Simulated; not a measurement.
# Al2GaH (singlet): geometry optimisation

Aim: relax a generated start of Al2GaH (singlet) and see which bonds hold.

The runs use an electronic-structure code, Gaussian basis; RKS PBE0/def2-TZVP.

## (1) The system as given

4 atoms, charge 0, spin multiplicity 1.

Atoms are counted from 1 here; the program's logs count them from 0.

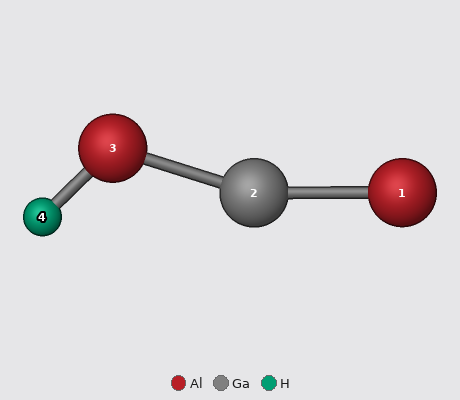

Start geometry, drawn with aluminium red, gallium grey, hydrogen teal; atoms are numbered from 1 in the order of the file.

The start was built by rule and, where that kept it together, relaxed with GFN2-xTB. Sticks and bond lists go by distance. No spin-orbit coupling is included. 

## (2) The run

in.yaml reads:

```yaml
crystal:
  periodic: [false, false, false]
  atoms:
    - {symbol: Al, position_ang: [-2.285539, -0.205533, 0.000000]}
    - {symbol: Ga, position_ang: [-0.025639, 0.144467, 0.000000]}
    - {symbol: Al, position_ang: [2.234261, -0.205533, 0.000000]}
    - {symbol: H, position_ang: [3.146261, 1.010467, 0.000000]}
basis:
  gaussian: {orbitals: def2-TZVP}
hamiltonian: {xc: pbe0}
relax: {f_tol: 0.004, max_steps: 80}
```

Command:

```sh
$ dft run in.yaml --threads 1 --pin off --events-out ev --progress --plain --max-ram 2176MiB
```

What it wrote:

```text
Functional definition: PBE0
  name "PBE0"
  cite "Adamo & Barone, J. Chem. Phys. 110, 6158 (1999) doi:10.1063/1.478522"
  cite "Perdew, Burke & Ernzerhof, Phys. Rev. Lett. 77, 3865 (1996) doi:10.1103/PhysRevLett.77.3865"
  parent pbe
  parameter a = 0.25
  parameter kappa = 0.804
  parameter beta = 0.06672455060314922
  exchange = (1 - a)*pbe_x(kappa = kappa, mu = beta*pi^2/3) + a*exact_x
  correlation = pbe_c(beta = beta)
1015 factors; their error is unknown
mean field evaluation 1: about -65570.3257 eV, gradient 2.1e1 eV
mean field evaluation 2: about -65564.9392 eV, gradient 3.5e1 eV
mean field evaluation 4: about -65571.5804 eV, gradient 2.9e0 eV
mean field evaluation 8: about -65571.6229 eV, gradient 1.9e-1 eV
mean field evaluation 16: about -65571.8348 eV, gradient 1.9e-4 eV
mean field evaluation 32: about -65571.6302 eV, gradient 7.9e-1 eV
mean field -65571.83483552 eV, -2409.7204840194 hartree, gradient 9.4e-6 eV, S^2 0.000000; 5 other end points of the search recorded, 0 dependent functions left out
the calculation of the forces begins
reference -65571.83486127 eV, -2409.7204849656 hartree; 29, 29 occupied and 99, 99 virtual orbitals, 1015 factors
relax step   1: F+E_penalty+E_count = -65571.83483552 eV  Δ(F+E_penalty+E_count) = +0.000e0 eV  max|allowed force component| = 1.645e0 eV/Å  Δτ_max = 0.0000 Å  (134 SCF iters, accepted)
these checks for a lower state are left out or cut short: starts, cluster_reference, orbital_swaps, neighbouring_geometries, increment
1015 factors; their error is unknown
mean field evaluation 64: about -65572.1603 eV, gradient 1.0e-3 eV
mean field -65572.16029662 eV, -2409.7324444943 hartree, gradient 8.6e-6 eV, S^2 0.000000; 1 other end points of the search recorded, 0 dependent functions left out
the calculation of the forces begins
reference -65572.16032273 eV, -2409.7324454538 hartree; 29, 29 occupied and 99, 99 virtual orbitals, 1015 factors
WARN: the results are in doubt because the forces break the atoms' symmetry
relax step   2: F+E_penalty+E_count = -65572.16029662 eV  Δ(F+E_penalty+E_count) = -3.255e-1 eV  max|allowed force component| = 1.199e0 eV/Å  Δτ_max = 0.1955 Å  (112 SCF iters, accepted)
these checks for a lower state are left out or cut short: starts, cluster_reference, orbital_swaps, neighbouring_geometries, increment
1015 factors; their error is unknown
mean field -65572.31063097 eV, -2409.7379691797 hartree, gradient 8.3e-8 eV, S^2 0.000000; 0 other end points of the search recorded, 0 dependent functions left out
the calculation of the forces begins
reference -65572.31065774 eV, -2409.7379701635 hartree; 29, 29 occupied and 99, 99 virtual orbitals, 1015 factors
relax step   3: F+E_penalty+E_count = -65572.31063097 eV  Δ(F+E_penalty+E_count) = -1.503e-1 eV  max|allowed force component| = 9.995e-1 eV/Å  Δτ_max = 0.0974 Å  (115 SCF iters, accepted)
these checks for a lower state are left out or cut short: starts, cluster_reference, orbital_swaps, neighbouring_geometries, increment
1015 factors; their error is unknown
mean field evaluation 96: about -65572.4202 eV, gradient 1.0e-3 eV
mean field -65572.42020446 eV, -2409.7419959313 hartree, gradient 8.3e-6 eV, S^2 0.000000; 0 other end points of the search recorded, 0 dependent functions left out
the calculation of the forces begins
reference -65572.42023164 eV, -2409.7419969302 hartree; 29, 29 occupied and 99, 99 virtual orbitals, 1015 factors
relax step   4: F+E_penalty+E_count = -65572.42020446 eV  Δ(F+E_penalty+E_count) = -1.096e-1 eV  max|allowed force component| = 2.972e-1 eV/Å  Δτ_max = 0.1461 Å  (50 SCF iters, accepted)
these checks for a lower state are left out or cut short: starts, cluster_reference, orbital_swaps, neighbouring_geometries, increment
1015 factors; their error is unknown
mean field -65572.45198452 eV, -2409.7431638267 hartree, gradient 7.4e-6 eV, S^2 0.000000; 0 other end points of the search recorded, 0 dependent functions left out
the calculation of the forces begins
reference -65572.45201192 eV, -2409.7431648339 hartree; 29, 29 occupied and 99, 99 virtual orbitals, 1015 factors
relax step   5: F+E_penalty+E_count = -65572.45198452 eV  Δ(F+E_penalty+E_count) = -3.178e-2 eV  max|allowed force component| = 3.548e-1 eV/Å  Δτ_max = 0.1285 Å  (55 SCF iters, accepted)
these checks for a lower state are left out or cut short: starts, cluster_reference, orbital_swaps, neighbouring_geometries, increment
1015 factors; their error is unknown
mean field -65572.48744431 eV, -2409.7444669502 hartree, gradient 2.5e-5 eV, S^2 0.000000; 0 other end points of the search recorded, 0 dependent functions left out
the calculation of the forces begins
reference -65572.48747204 eV, -2409.7444679690 hartree; 29, 29 occupied and 99, 99 virtual orbitals, 1015 factors
relax step   6: F+E_penalty+E_count = -65572.48744431 eV  Δ(F+E_penalty+E_count) = -3.546e-2 eV  max|allowed force component| = 1.832e-1 eV/Å  Δτ_max = 0.1954 Å  (47 SCF iters, accepted)
these checks for a lower state are left out or cut short: starts, cluster_reference, orbital_swaps, neighbouring_geometries, increment
1015 factors; their error is unknown
mean field -65572.53890016 eV, -2409.7463579177 hartree, gradient 2.3e-5 eV, S^2 0.000000; 0 other end points of the search recorded, 0 dependent functions left out
the calculation of the forces begins
reference -65572.53892770 eV, -2409.7463589297 hartree; 29, 29 occupied and 99, 99 virtual orbitals, 1015 factors
relax step   7: F+E_penalty+E_count = -65572.53890016 eV  Δ(F+E_penalty+E_count) = -5.146e-2 eV  max|allowed force component| = 9.010e-2 eV/Å  Δτ_max = 0.1998 Å  (38 SCF iters, accepted)
these checks for a lower state are left out or cut short: starts, cluster_reference, orbital_swaps, neighbouring_geometries, increment
1015 factors; their error is unknown
mean field evaluation 128: about -65572.3655 eV, gradient 2.2e-1 eV
mean field -65572.57987400 eV, -2409.7478636784 hartree, gradient 5.6e-6 eV, S^2 0.000000; 0 other end points of the search recorded, 0 dependent functions left out
the calculation of the forces begins
reference -65572.57990148 eV, -2409.7478646884 hartree; 29, 29 occupied and 99, 99 virtual orbitals, 1015 factors
relax step   8: F+E_penalty+E_count = -65572.57987400 eV  Δ(F+E_penalty+E_count) = -4.097e-2 eV  max|allowed force component| = 5.224e-1 eV/Å  Δτ_max = 0.1948 Å  (46 SCF iters, accepted)
these checks for a lower state are left out or cut short: starts, cluster_reference, orbital_swaps, neighbouring_geometries, increment
1015 factors; their error is unknown
mean field -65572.62551972 eV, -2409.7495411276 hartree, gradient 8.8e-6 eV, S^2 0.000000; 0 other end points of the search recorded, 0 dependent functions left out
the calculation of the forces begins
reference -65572.62554726 eV, -2409.7495421397 hartree; 29, 29 occupied and 99, 99 virtual orbitals, 1015 factors
relax step   9: F+E_penalty+E_count = -65572.62551972 eV  Δ(F+E_penalty+E_count) = -4.565e-2 eV  max|allowed force component| = 5.838e-1 eV/Å  Δτ_max = 0.1979 Å  (40 SCF iters, accepted)
these checks for a lower state are left out or cut short: starts, cluster_reference, orbital_swaps, neighbouring_geometries, increment
1015 factors; their error is unknown
mean field -65572.67648095 eV, -2409.7514139184 hartree, gradient 6.9e-6 eV, S^2 0.000000; 0 other end points of the search recorded, 0 dependent functions left out
the calculation of the forces begins
reference -65572.67650848 eV, -2409.7514149302 hartree; 29, 29 occupied and 99, 99 virtual orbitals, 1015 factors
relax step  10: F+E_penalty+E_count = -65572.67648095 eV  Δ(F+E_penalty+E_count) = -5.096e-2 eV  max|allowed force component| = 1.645e-1 eV/Å  Δτ_max = 0.1955 Å  (41 SCF iters, accepted)
these checks for a lower state are left out or cut short: starts, cluster_reference, orbital_swaps, neighbouring_geometries, increment
1015 factors; their error is unknown
mean field -65572.72679600 eV, -2409.7532629623 hartree, gradient 1.2e-5 eV, S^2 0.000000; 0 other end points of the search recorded, 0 dependent functions left out
the calculation of the forces begins
reference -65572.72682347 eV, -2409.7532639720 hartree; 29, 29 occupied and 99, 99 virtual orbitals, 1015 factors
relax step  11: F+E_penalty+E_count = -65572.72679600 eV  Δ(F+E_penalty+E_count) = -5.032e-2 eV  max|allowed force component| = 2.108e-1 eV/Å  Δτ_max = 0.1967 Å  (54 SCF iters, accepted)
these checks for a lower state are left out or cut short: starts, cluster_reference, orbital_swaps, neighbouring_geometries, increment
1015 factors; their error is unknown
mean field evaluation 160: about -65572.7675 eV, gradient 1.8e-1 eV
mean field -65572.76775745 eV, -2409.7547682680 hartree, gradient 4.9e-7 eV, S^2 0.000000; 0 other end points of the search recorded, 0 dependent functions left out
the calculation of the forces begins
reference -65572.76778467 eV, -2409.7547692682 hartree; 29, 29 occupied and 99, 99 virtual orbitals, 1015 factors
relax step  12: F+E_penalty+E_count = -65572.76775745 eV  Δ(F+E_penalty+E_count) = -4.096e-2 eV  max|allowed force component| = 1.886e-1 eV/Å  Δτ_max = 0.1950 Å  (71 SCF iters, accepted)
these checks for a lower state are left out or cut short: starts, cluster_reference, orbital_swaps, neighbouring_geometries, increment
1015 factors; their error is unknown
mean field -65572.80232000 eV, -2409.7560384183 hartree, gradient 3.4e-7 eV, S^2 0.000000; 0 other end points of the search recorded, 0 dependent functions left out
the calculation of the forces begins
reference -65572.80234736 eV, -2409.7560394238 hartree; 29, 29 occupied and 99, 99 virtual orbitals, 1015 factors
relax step  13: F+E_penalty+E_count = -65572.80232000 eV  Δ(F+E_penalty+E_count) = -3.456e-2 eV  max|allowed force component| = 2.132e-1 eV/Å  Δτ_max = 0.1960 Å  (71 SCF iters, accepted)
these checks for a lower state are left out or cut short: starts, cluster_reference, orbital_swaps, neighbouring_geometries, increment
1015 factors; their error is unknown
mean field evaluation 192: about -65572.7885 eV, gradient 2.1e0 eV
mean field -65572.82172636 eV, -2409.7567515889 hartree, gradient 6.0e-6 eV, S^2 0.000000; 0 other end points of the search recorded, 0 dependent functions left out
the calculation of the forces begins
reference -65572.82175304 eV, -2409.7567525692 hartree; 29, 29 occupied and 99, 99 virtual orbitals, 1015 factors
relax step  14: F+E_penalty+E_count = -65572.82172636 eV  Δ(F+E_penalty+E_count) = -1.941e-2 eV  max|allowed force component| = 2.020e-1 eV/Å  Δτ_max = 0.1952 Å  (80 SCF iters, accepted)
these checks for a lower state are left out or cut short: starts, cluster_reference, orbital_swaps, neighbouring_geometries, increment
1015 factors; their error is unknown
mean field -65572.94305005 eV, -2409.7612101520 hartree, gradient 1.9e-5 eV, S^2 0.000000; 0 other end points of the search recorded, 0 dependent functions left out
the calculation of the forces begins
reference -65572.94307652 eV, -2409.7612111250 hartree; 29, 29 occupied and 99, 99 virtual orbitals, 1015 factors
relax step  15: F+E_penalty+E_count = -65572.94305005 eV  Δ(F+E_penalty+E_count) = -1.213e-1 eV  max|allowed force component| = 9.442e-1 eV/Å  Δτ_max = 0.1956 Å  (72 SCF iters, accepted)
these checks for a lower state are left out or cut short: starts, cluster_reference, orbital_swaps, neighbouring_geometries, increment
1015 factors; their error is unknown
mean field -65573.37844698 eV, -2409.7772106941 hartree, gradient 2.1e-5 eV, S^2 0.000000; 0 other end points of the search recorded, 0 dependent functions left out
the calculation of the forces begins
reference -65573.37847340 eV, -2409.7772116651 hartree; 29, 29 occupied and 99, 99 virtual orbitals, 1015 factors
relax step  16: F+E_penalty+E_count = -65573.37844698 eV  Δ(F+E_penalty+E_count) = -4.354e-1 eV  max|allowed force component| = 1.364e0 eV/Å  Δτ_max = 0.1942 Å  (55 SCF iters, accepted)
these checks for a lower state are left out or cut short: starts, cluster_reference, orbital_swaps, neighbouring_geometries, increment
1015 factors; their error is unknown
mean field evaluation 224: about -65573.3462 eV, gradient 6.3e0 eV
mean field -65573.69473005 eV, -2409.7888338825 hartree, gradient 5.5e-5 eV, S^2 0.000000; 0 other end points of the search recorded, 0 dependent functions left out
the calculation of the forces begins
reference -65573.69475615 eV, -2409.7888348418 hartree; 29, 29 occupied and 99, 99 virtual orbitals, 1015 factors
relax step  17: F+E_penalty+E_count = -65573.69473005 eV  Δ(F+E_penalty+E_count) = -3.163e-1 eV  max|allowed force component| = 6.686e-1 eV/Å  Δτ_max = 0.1947 Å  (39 SCF iters, accepted)
these checks for a lower state are left out or cut short: starts, cluster_reference, orbital_swaps, neighbouring_geometries, increment
1015 factors; their error is unknown
mean field -65573.73044745 eV, -2409.7901464730 hartree, gradient 7.2e-5 eV, S^2 0.000000; 0 other end points of the search recorded, 0 dependent functions left out
the calculation of the forces begins
reference -65573.73047330 eV, -2409.7901474229 hartree; 29, 29 occupied and 99, 99 virtual orbitals, 1015 factors
relax step  18: F+E_penalty+E_count = -65573.73044745 eV  Δ(F+E_penalty+E_count) = -3.572e-2 eV  max|allowed force component| = 6.740e-1 eV/Å  Δτ_max = 0.1978 Å  (38 SCF iters, accepted)
these checks for a lower state are left out or cut short: starts, cluster_reference, orbital_swaps, neighbouring_geometries, increment
1015 factors; their error is unknown
mean field -65573.75746281 eV, -2409.7911392692 hartree, gradient 2.5e-5 eV, S^2 0.000000; 0 other end points of the search recorded, 0 dependent functions left out
the calculation of the forces begins
reference -65573.75748864 eV, -2409.7911402183 hartree; 29, 29 occupied and 99, 99 virtual orbitals, 1015 factors
relax step  19: F+E_penalty+E_count = -65573.75746281 eV  Δ(F+E_penalty+E_count) = -2.702e-2 eV  max|allowed force component| = 4.676e-1 eV/Å  Δτ_max = 0.0646 Å  (37 SCF iters, accepted)
these checks for a lower state are left out or cut short: starts, cluster_reference, orbital_swaps, neighbouring_geometries, increment
1015 factors; their error is unknown
mean field -65573.76817372 eV, -2409.7915328877 hartree, gradient 2.0e-5 eV, S^2 0.000000; 0 other end points of the search recorded, 0 dependent functions left out
the calculation of the forces begins
reference -65573.76819976 eV, -2409.7915338446 hartree; 29, 29 occupied and 99, 99 virtual orbitals, 1015 factors
relax step  20: F+E_penalty+E_count = -65573.76817372 eV  Δ(F+E_penalty+E_count) = -1.071e-2 eV  max|allowed force component| = 4.371e-2 eV/Å  Δτ_max = 0.0534 Å  (37 SCF iters, accepted)
these checks for a lower state are left out or cut short: starts, cluster_reference, orbital_swaps, neighbouring_geometries, increment
1015 factors; their error is unknown
mean field -65573.76851632 eV, -2409.7915454779 hartree, gradient 6.7e-5 eV, S^2 0.000000; 0 other end points of the search recorded, 0 dependent functions left out
the calculation of the forces begins
reference -65573.76854231 eV, -2409.7915464332 hartree; 29, 29 occupied and 99, 99 virtual orbitals, 1015 factors
relax step  21: F+E_penalty+E_count = -65573.76851632 eV  Δ(F+E_penalty+E_count) = -3.426e-4 eV  max|allowed force component| = 4.090e-3 eV/Å  Δτ_max = 0.0114 Å  (35 SCF iters, accepted)
these checks for a lower state are left out or cut short: starts, cluster_reference, orbital_swaps, neighbouring_geometries, increment
1015 factors; their error is unknown
mean field evaluation 256: about -65573.5552 eV, gradient 1.3e-1 eV
mean field -65573.76852085 eV, -2409.7915456445 hartree, gradient 2.6e-5 eV, S^2 0.000000; 0 other end points of the search recorded, 0 dependent functions left out
the calculation of the forces begins
reference -65573.76854684 eV, -2409.7915465998 hartree; 29, 29 occupied and 99, 99 virtual orbitals, 1015 factors
relax step  22: F+E_penalty+E_count = -65573.76852085 eV  Δ(F+E_penalty+E_count) = -4.532e-6 eV  max|allowed force component| = 9.910e-4 eV/Å  Δτ_max = 0.0011 Å  (28 SCF iters, accepted)
1015 factors; their error is unknown
mean field -65573.76852085 eV, -2409.7915456445 hartree, gradient 2.6e-5 eV, S^2 0.000000; 2 other end points of the search recorded, 0 dependent functions left out
the calculation of the forces begins
reference -65573.76854684 eV, -2409.7915465998 hartree; 29, 29 occupied and 99, 99 virtual orbitals, 1015 factors
Total energy: -65573.76854684 eV, -2409.7915465998 hartree
Atom 0 at    -0.910754    -0.795062    -0.029306 Å, force    -0.000246    -0.000101    -0.000003 eV/Å
Atom 1 at    -0.581017     1.555940     0.023274 Å, force    -0.000489     0.000526     0.000009 eV/Å
Atom 2 at     1.486795     0.088767     0.001331 Å, force     0.000991    -0.000673    -0.000010 eV/Å
Atom 3 at     3.074321    -0.105777     0.004701 Å, force    -0.000256     0.000249     0.000004 eV/Å
Dipole moment:    -0.041912    -0.036082    -0.000983 e Å
```

It took 59 s on 1 thread of AMD EPYC 9R45, shared host; peak memory 0.39 GiB.

Relaxation path:

```
step  energy from step 1 (eV)  largest force component (eV/Å)
   1                   0.0000                          1.6453
   2                  -0.3255                          1.1990
   3                  -0.4758                          0.9995
   4                  -0.5854                          0.2972
   5                  -0.6171                          0.3548
   6                  -0.6526                          0.1832
   7                  -0.7041                          0.0901
   8                  -0.7450                          0.5224
   9                  -0.7907                          0.5838
  10                  -0.8416                          0.1645
  11                  -0.8920                          0.2108
  12                  -0.9329                          0.1886
  13                  -0.9675                          0.2132
  14                  -0.9869                          0.2020
  15                  -1.1082                          0.9442
  16                  -1.5436                          1.3636
  17                  -1.8599                          0.6686
  18                  -1.8956                          0.6740
  19                  -1.9226                          0.4676
  20                  -1.9333                          0.0437
  21                  -1.9337                          0.0041
  22                  -1.9337                          0.0010
```

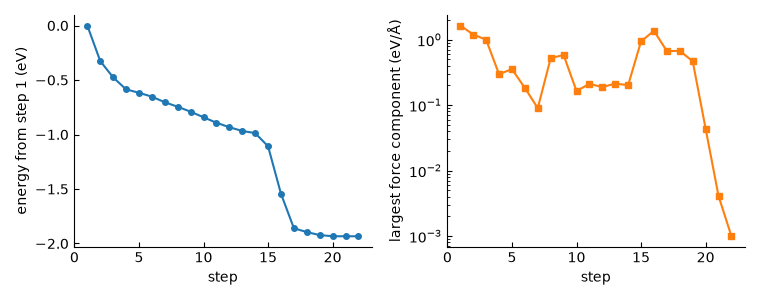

Energy and force, step by step.

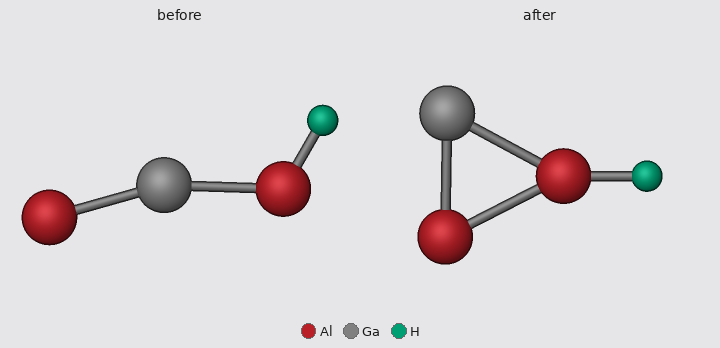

The geometry before (left) and after (right).

Bond lengths before and after, largest changes first:

```
   bond  before (Å)  after (Å)  change (Å)
Al1–Al3       4.520      2.555      -1.964
Ga2–Al3       2.287      2.536      +0.249
Al1–Ga2       2.287      2.375      +0.088
 Al3–H4       1.520      1.599      +0.079
```

Mulliken charges at the end point, from the report:

```
atom  value (e)
 Al1      -0.01
 Ga2      -0.01
 Al3       0.09
  H4      -0.07
```

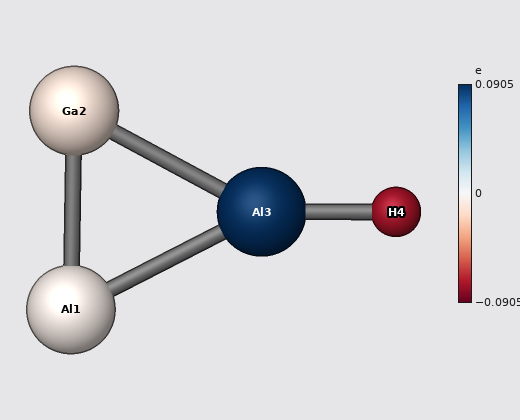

Mulliken charges at the end point, from the report, as colours on the atoms.

At the end: Bond lengths: Al1–Ga2 2.375 Å, Al1–Al3 2.555 Å, Ga2–Al3 2.536 Å, Al3–H4 1.599 Å. Angles: Ga2–Al1–Al3 61.8°, Al1–Ga2–Al3 62.6°, Al1–Al3–Ga2 55.6°, Al1–Al3–H4 152.8°, Ga2–Al3–H4 151.6°.

## (3) Outcome

```
                  quantity           value
                     steps              22
             energy gained        1.934 eV
shift from the start (rms)         1.228 Å
              total energy  -65573.7685 eV
             dipole moment          0.27 D
```

By distance, Al1–Al3 formed. Al1–Al3 went from 4.520 to 2.555 Å. No vibrations were run, so this is a stationary point, not a proven minimum, and this spin need not be the ground state's.
